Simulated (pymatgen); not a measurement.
# Diffraction lines of VAu₄

VAu₄ in the tetragonal space group I4/m, with a = 6.491 Å and c = 4.030 Å (computed by DFT). The X-ray powder pattern was calculated from the crystal structure from 0° to 80° for Co Kα radiation (1.7903 Å) (kinematic theory, neutral, spherical atoms, B factors of 0.2 to 0.4 Å²). Lines under 0.5 % of the strongest are left out.

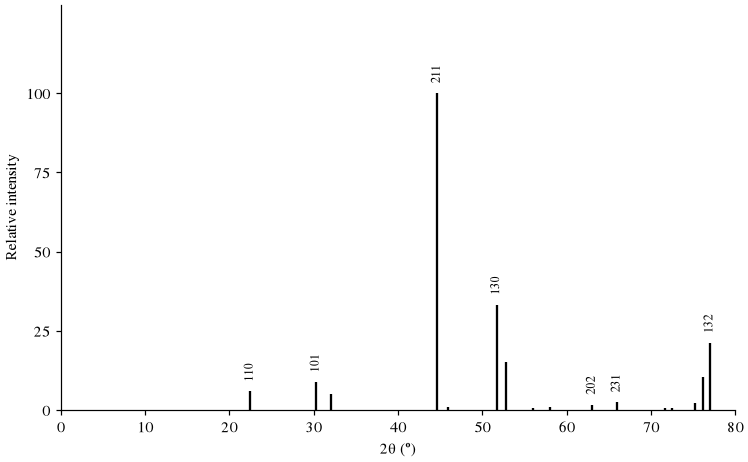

The strongest line is (211) at 2θ = 44.67°, which by Bragg's law belongs to a spacing of 2.355 Å. The next strongest, (130) at 51.71°, reaches 33 % of it. For every line h + k + l is even: the cell is body-centred, and the other reflections cancel. The first line, (110) at 22.49°, comes from the widest-spaced planes that reflect noticeably, 4.590 Å apart.

The nine strongest lines:

```
2θ (°)  d (Å)  hkl  planes  relative intensity
 22.49  4.590  110       4                   6
 30.31  3.424  101       8                   9
 32.02  3.245  200       4                   5
 44.67  2.355  211      16                 100
 51.71  2.053  130       8                  33
 52.75  2.015  002       2                  15
 65.99  1.644  231      16                   2
 76.15  1.451  420       8                  10
 77.00  1.438  132      16                  21
```

Measured cost: 1.8 s on 1 thread of Arm Neoverse V1, shared host (pymatgen, X-ray powder pattern, VAu4).
